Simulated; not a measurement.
# Cu: a two-dimensional strain map, part 2 of 3

This session takes Cu and sets out to map the energy over biaxial and axial strain.

DFT PBEsol, scalar-relativistic, plane waves, PAW.

## Step 12: p = -0.050, q = -0.025

File input.yaml:

```yaml
crystal:
  lattice:
    - [-1.370653654, 1.370653654, 1.3416794138]
    - [1.370653654, -1.370653654, 1.3416794138]
    - [1.370653654, 1.370653654, -1.3416794138]
  atoms:
    - { symbol: Cu, position: [0.0, 0.0, 0.0] }
basis:
  ecutwfc: 420
kpoints:
  mp_grid: { grid: [24, 24, 24] }
hamiltonian:
  xc: pbesol
scf:
  occupations: { method: gaussian, width: 0.15 }
output:
  forces: true
  stress: true
  eigenvalues: true
```

Command:

```sh
> dft run input.yaml --threads 1 --pin off --max-ram 2560MiB --backend cpu --events-out ev --progress --plain --runs-dir out
```

The program printed (excerpt; [...] marks lines left out):

```text
[...]
SCF converged after 6 iterations
Free energy (F): -6588.641973 eV
[...]
E sigma→0 (E₀):  -6588.640144 eV
Entropy (-TS):   -0.003659 eV (-3.659 meV/atom)
Fermi energy:    20.318400 eV
[...]
--- Forces (eV/Å), atoms counted from 1 ---
  atom   1  Cu     0.00000000    -0.00000000    -0.00000000
[...]
--- Stress (GPa, compression-positive) ---
       26.470676       0.000000       0.000000
        0.000000      26.470676       0.000000
        0.000000       0.000000      26.607208
  P = ⅓ Tr σ = 26.5162 GPa (265.162 kbar)
--- Band table (eV; the first three rows and the last of 1063) ---
  k-point 0: bands = ["-92.4075", "-49.8168", "-49.8153", "-49.8153", "9.5472", "16.5664", "16.6737", "16.6737", "17.8810", "17.9948", "46.6740", "46.6740", "47.2274", "51.3086"]
[...]
```

It took 18 s on 1 thread of Intel Xeon at 2.50GHz (Skylake/Cascade Lake), shared host; peak memory 0.46 GiB.

## Step 13: p = -0.050, q = 0.025

input.yaml: that of step 12 with these lines changed.

```diff
@@ -2,5 +2,5 @@
   lattice:
-    - [-1.370653654, 1.370653654, 1.3416794138]
-    - [1.370653654, -1.370653654, 1.3416794138]
-    - [1.370653654, 1.370653654, -1.3416794138]
+    - [-1.370653654, 1.370653654, 1.4104834862]
+    - [1.370653654, -1.370653654, 1.4104834862]
+    - [1.370653654, 1.370653654, -1.4104834862]
   atoms:
```

Command:

```sh
> dft run input.yaml --threads 1 --pin off --max-ram 2560MiB --backend cpu --events-out ev --progress --plain --runs-dir out
```

The program printed (excerpt; [...] marks lines left out):

```text
Warning: RAYON_NUM_THREADS=1 ignored (pool sized by the plan → 1); use --threads N
[...]
[... 3 set-up lines as earlier in the session ...]
[...]
Crystal: 1 atoms, lattice volume = 10.599 Å³
Basis set: ecut = 420 eV, 201 PW (Γ), exchange–correlation on 36×36×36 points (8 copies of the dense FFT grid, shifted against one another)
[...]
--- Forces (eV/Å), atoms counted from 1 ---
  atom   1  Cu    -0.00000000     0.00000000     0.00000000
[...]
--- Stress (GPa, compression-positive) ---
       13.440562      -0.000000       0.000000
       -0.000000      13.440562      -0.000000
        0.000000      -0.000000      13.780688
  P = ⅓ Tr σ = 13.5539 GPa (135.539 kbar)
--- Band table (eV; the first three rows and the last of 1063) ---
  k-point 0: bands = ["-93.4975", "-50.9258", "-50.9258", "-50.9239", "8.7375", "15.5518", "15.5518", "15.6796", "16.7329", "16.8671", "44.7179", "45.3371", "45.3371", "49.1875"]
[...]
```

Run time: 15 s. Hardware: 1 thread of Intel Xeon at 2.50GHz (Skylake/Cascade Lake), shared host; peak memory 0.46 GiB.

## Step 14: At p = -0.025, q = -0.050

input.yaml: that of step 13 with these lines changed.

```diff
@@ -2,5 +2,5 @@
   lattice:
-    - [-1.370653654, 1.370653654, 1.4104834862]
-    - [1.370653654, -1.370653654, 1.4104834862]
-    - [1.370653654, 1.370653654, -1.4104834862]
+    - [-1.406723487, 1.406723487, 1.3072773775]
+    - [1.406723487, -1.406723487, 1.3072773775]
+    - [1.406723487, 1.406723487, -1.3072773775]
   atoms:
```

Command:

```sh
> dft run input.yaml --threads 1 --pin off --max-ram 2560MiB --backend cpu --events-out ev --progress --plain --runs-dir out
```

The program printed (excerpt; [...] marks lines left out):

```text
[...]
SCF converged after 6 iterations
Free energy (F): -6588.678924 eV
[...]
E sigma→0 (E₀):  -6588.676984 eV
Entropy (-TS):   -0.003879 eV (-3.879 meV/atom)
Fermi energy:    19.655317 eV
[...]
--- Forces (eV/Å), atoms counted from 1 ---
  atom   1  Cu     0.00000000     0.00000000     0.00000000
[...]
--- Stress (GPa, compression-positive) ---
       19.199556       0.000000      -0.000000
        0.000000      19.199556      -0.000000
       -0.000000       0.000000      20.319660
  P = ⅓ Tr σ = 19.5729 GPa (195.729 kbar)
--- Band table (eV; the first three rows and the last of 1063) ---
  k-point 0: bands = ["-92.9817", "-50.4052", "-50.3979", "-50.3979", "9.1206", "15.8619", "16.2282", "16.2282", "17.1147", "17.5088", "45.1386", "45.1386", "47.2797", "49.7169"]
[...]
```

Wall time 17 s (1 thread of Intel Xeon at 2.50GHz (Skylake/Cascade Lake), shared host); peak memory 0.46 GiB.

## Step 15: At p = -0.025, q = 0.000

input.yaml: that of step 14 with these lines changed.

```diff
@@ -2,5 +2,5 @@
   lattice:
-    - [-1.406723487, 1.406723487, 1.3072773775]
-    - [1.406723487, -1.406723487, 1.3072773775]
-    - [1.406723487, 1.406723487, -1.3072773775]
+    - [-1.406723487, 1.406723487, 1.37608145]
+    - [1.406723487, -1.406723487, 1.37608145]
+    - [1.406723487, 1.406723487, -1.37608145]
   atoms:
```

Command:

```sh
> dft run input.yaml --threads 1 --pin off --max-ram 2560MiB --backend cpu --events-out ev --progress --plain --runs-dir out
```

The program printed (excerpt; [...] marks lines left out):

```text
[...]
SCF converged after 6 iterations
Free energy (F): -6588.724894 eV
[...]
E sigma→0 (E₀):  -6588.722861 eV
Entropy (-TS):   -0.004065 eV (-4.065 meV/atom)
Fermi energy:    18.412071 eV
[...]
--- Forces (eV/Å), atoms counted from 1 ---
  atom   1  Cu     0.00000000     0.00000000    -0.00000000
[...]
--- Stress (GPa, compression-positive) ---
        7.639166       0.000000      -0.000000
        0.000000       7.639166      -0.000000
        0.000000       0.000000       7.649449
  P = ⅓ Tr σ = 7.6426 GPa (76.426 kbar)
--- Band table (eV; the first three rows and the last of 1063) ---
  k-point 0: bands = ["-94.0689", "-51.5068", "-51.5054", "-51.5054", "8.3161", "14.9790", "15.0776", "15.0776", "16.1544", "16.2582", "44.0414", "44.0414", "44.5907", "48.2084"]
[...]
```

Wall time 19 s (1 thread of Intel Xeon at 2.50GHz (Skylake/Cascade Lake), shared host); peak memory 0.47 GiB.

## Step 16: Point p = -0.025, q = 0.050

File input.yaml:

```yaml
crystal:
  lattice:
    - [-1.406723487, 1.406723487, 1.4448855225]
    - [1.406723487, -1.406723487, 1.4448855225]
    - [1.406723487, 1.406723487, -1.4448855225]
  atoms:
    - { symbol: Cu, position: [0.0, 0.0, 0.0] }
basis:
  ecutwfc: 420
kpoints:
  mp_grid: { grid: [24, 24, 24] }
hamiltonian:
  xc: pbesol
scf:
  occupations: { method: gaussian, width: 0.15 }
output:
  forces: true
  stress: true
  eigenvalues: true
  write_density: true
  write_potential: true
  elf: true
  volumetric_format: npy
```

Command:

```sh
> dft run input.yaml --threads 1 --pin off --max-ram 2560MiB --backend cpu --events-out ev --progress --plain --runs-dir out
```

The program printed (excerpt; [...] marks lines left out):

```text
[...]
SCF converged after 6 iterations
Free energy (F): -6588.735307 eV
[...]
E sigma→0 (E₀):  -6588.733165 eV
Entropy (-TS):   -0.004285 eV (-4.285 meV/atom)
Fermi energy:    17.287837 eV
[...]
--- Forces (eV/Å), atoms counted from 1 ---
  atom   1  Cu    -0.00000000     0.00000000     0.00000000
[...]
--- Stress (GPa, compression-positive) ---
       -1.303328      -0.000000       0.000000
       -0.000000      -1.303328      -0.000000
        0.000000      -0.000000      -0.926867
  P = ⅓ Tr σ = -1.1778 GPa (-11.778 kbar)
--- Band table (eV; the first three rows and the last of 1063) ---
  k-point 0: bands = ["-95.0532", "-52.5054", "-52.5054", "-52.5038", "7.5953", "14.0639", "14.0639", "14.1706", "15.1236", "15.2350", "42.2658", "42.8060", "42.8060", "45.6890"]
[...]
```

Wall time 23 s (1 thread of Intel Xeon at 2.50GHz (Skylake/Cascade Lake), shared host); peak memory 0.46 GiB.

The maps below are laid out on this run's own conventional cell (a, b, c = 2.813, 2.813, 2.890 Å).

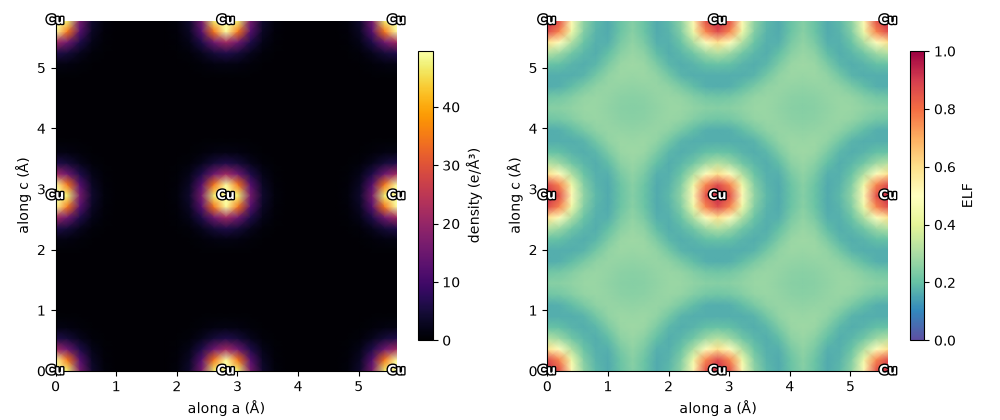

Density (left) and ELF (right) in a lattice plane of the grid's cell (edges 2.81 and 2.89 Å, at 0.000 of the third edge), which holds Cu. Only atoms in the plane are labelled; the density scale stops at 49.57 e/Å³. Both are smooth fields of the valence electrons: close to the nuclei they are not physical.

## Step 17: At p = 0.000, q = -0.025

File input.yaml:

```yaml
crystal:
  lattice:
    - [-1.44279332, 1.44279332, 1.3416794138]
    - [1.44279332, -1.44279332, 1.3416794138]
    - [1.44279332, 1.44279332, -1.3416794138]
  atoms:
    - { symbol: Cu, position: [0.0, 0.0, 0.0] }
basis:
  ecutwfc: 420
kpoints:
  mp_grid: { grid: [24, 24, 24] }
hamiltonian:
  xc: pbesol
scf:
  occupations: { method: gaussian, width: 0.15 }
output:
  forces: true
  stress: true
  eigenvalues: true
```

Command:

```sh
> dft run input.yaml --threads 1 --pin off --max-ram 2560MiB --backend cpu --events-out ev --progress --plain --runs-dir out
```

The program printed (excerpt; [...] marks lines left out):

```text
[...]
SCF converged after 6 iterations
Free energy (F): -6588.733747 eV
[...]
E sigma→0 (E₀):  -6588.731616 eV
Entropy (-TS):   -0.004261 eV (-4.261 meV/atom)
Fermi energy:    17.823259 eV
[...]
--- Forces (eV/Å), atoms counted from 1 ---
  atom   1  Cu     0.00000000     0.00000000    -0.00000000
[...]
--- Stress (GPa, compression-positive) ---
        2.799422      -0.000000       0.000000
       -0.000000       2.799422       0.000000
        0.000000      -0.000000       3.237752
  P = ⅓ Tr σ = 2.9455 GPa (29.455 kbar)
--- Band table (eV; the first three rows and the last of 1063) ---
  k-point 0: bands = ["-94.5855", "-52.0348", "-52.0281", "-52.0281", "7.9367", "14.3486", "14.6721", "14.6721", "15.4704", "15.8162", "42.5557", "42.5557", "44.6402", "46.7119"]
[...]
```

It took 21 s on 1 thread of Intel Xeon at 2.50GHz (Skylake/Cascade Lake), shared host; peak memory 0.47 GiB.

## Step 18: Point p = 0.000, q = 0.025

input.yaml: that of step 17 with these lines changed.

```diff
@@ -2,5 +2,5 @@
   lattice:
-    - [-1.44279332, 1.44279332, 1.3416794138]
-    - [1.44279332, -1.44279332, 1.3416794138]
-    - [1.44279332, 1.44279332, -1.3416794138]
+    - [-1.44279332, 1.44279332, 1.4104834862]
+    - [1.44279332, -1.44279332, 1.4104834862]
+    - [1.44279332, 1.44279332, -1.4104834862]
   atoms:
```

Command:

```sh
> dft run input.yaml --threads 1 --pin off --max-ram 2560MiB --backend cpu --events-out ev --progress --plain --runs-dir out
```

The program printed (excerpt; [...] marks lines left out):

```text
[...]
SCF converged after 6 iterations
Free energy (F): -6588.728983 eV
[...]
E sigma→0 (E₀):  -6588.726713 eV
Entropy (-TS):   -0.004540 eV (-4.540 meV/atom)
Fermi energy:    16.700384 eV
[...]
--- Forces (eV/Å), atoms counted from 1 ---
  atom   1  Cu     0.00000000     0.00000000     0.00000000
[...]
--- Stress (GPa, compression-positive) ---
       -5.105468       0.000000      -0.000000
       -0.000000      -5.105468      -0.000000
        0.000000       0.000000      -5.217680
  P = ⅓ Tr σ = -5.1429 GPa (-51.429 kbar)
--- Band table (eV; the first three rows and the last of 1063) ---
  k-point 0: bands = ["-95.5683", "-53.0282", "-53.0267", "-53.0267", "7.2206", "13.5427", "13.6331", "13.6331", "14.5957", "14.6906", "41.6052", "41.6052", "42.1534", "44.7939"]
[...]
```

Wall time 18 s (1 thread of Intel Xeon at 2.50GHz (Skylake/Cascade Lake), shared host); peak memory 0.48 GiB.

## Step 19: At p = 0.025, q = -0.050

input.yaml: that of step 18 with these lines changed.

```diff
@@ -2,5 +2,5 @@
   lattice:
-    - [-1.44279332, 1.44279332, 1.4104834862]
-    - [1.44279332, -1.44279332, 1.4104834862]
-    - [1.44279332, 1.44279332, -1.4104834862]
+    - [-1.478863153, 1.478863153, 1.3072773775]
+    - [1.478863153, -1.478863153, 1.3072773775]
+    - [1.478863153, 1.478863153, -1.3072773775]
   atoms:
```

Command:

```sh
> dft run input.yaml --threads 1 --pin off --max-ram 2560MiB --backend cpu --events-out ev --progress --plain --runs-dir out
```

The program printed (excerpt; [...] marks lines left out):

```text
Warning: RAYON_NUM_THREADS=1 ignored (pool sized by the plan → 1); use --threads N
[...]
[... 3 set-up lines as earlier in the session ...]
[...]
Crystal: 1 atoms, lattice volume = 11.436 Å³
Basis set: ecut = 420 eV, 201 PW (Γ), exchange–correlation on 36×36×36 points (8 copies of the dense FFT grid, shifted against one another)
[...]
--- Forces (eV/Å), atoms counted from 1 ---
  atom   1  Cu     0.00000000     0.00000000     0.00000000
[...]
--- Stress (GPa, compression-positive) ---
       -1.350903       0.000000       0.000000
        0.000000      -1.350903      -0.000000
        0.000000       0.000000       0.506572
  P = ⅓ Tr σ = -0.7317 GPa (-7.317 kbar)
--- Band table (eV; the first three rows and the last of 1063) ---
  k-point 0: bands = ["-95.0549", "-52.5165", "-52.5012", "-52.5012", "7.5956", "13.7809", "14.3256", "14.3256", "14.8103", "15.4023", "40.9164", "40.9164", "44.8132", "44.8648"]
[...]
```

It took 20 s on 1 thread of Intel Xeon at 2.50GHz (Skylake/Cascade Lake), shared host; peak memory 0.47 GiB.

## Step 20: Point p = 0.025, q = 0.000

input.yaml: that of step 19 with these lines changed.

```diff
@@ -2,5 +2,5 @@
   lattice:
-    - [-1.478863153, 1.478863153, 1.3072773775]
-    - [1.478863153, -1.478863153, 1.3072773775]
-    - [1.478863153, 1.478863153, -1.3072773775]
+    - [-1.478863153, 1.478863153, 1.37608145]
+    - [1.478863153, -1.478863153, 1.37608145]
+    - [1.478863153, 1.478863153, -1.37608145]
   atoms:
```

Command:

```sh
> dft run input.yaml --threads 1 --pin off --max-ram 2560MiB --backend cpu --events-out ev --progress --plain --runs-dir out
```

The program printed (excerpt; [...] marks lines left out):

```text
[...]
SCF converged after 6 iterations
Free energy (F): -6588.717097 eV
[...]
E sigma→0 (E₀):  -6588.714858 eV
Entropy (-TS):   -0.004478 eV (-4.478 meV/atom)
Fermi energy:    16.174191 eV
[...]
--- Forces (eV/Å), atoms counted from 1 ---
  atom   1  Cu     0.00000000     0.00000000     0.00000000
[...]
--- Stress (GPa, compression-positive) ---
       -8.228013      -0.000000       0.000000
       -0.000000      -8.228013      -0.000000
        0.000000      -0.000000      -8.292542
  P = ⅓ Tr σ = -8.2495 GPa (-82.495 kbar)
--- Band table (eV; the first three rows and the last of 1063) ---
  k-point 0: bands = ["-96.0341", "-53.5034", "-53.4972", "-53.4972", "6.8821", "12.9768", "13.2633", "13.2633", "13.9831", "14.2878", "40.1469", "40.1469", "42.2008", "43.7804"]
[...]
```

Wall time 21 s (1 thread of Intel Xeon at 2.50GHz (Skylake/Cascade Lake), shared host); peak memory 0.48 GiB.

[end of part 2 of 3]
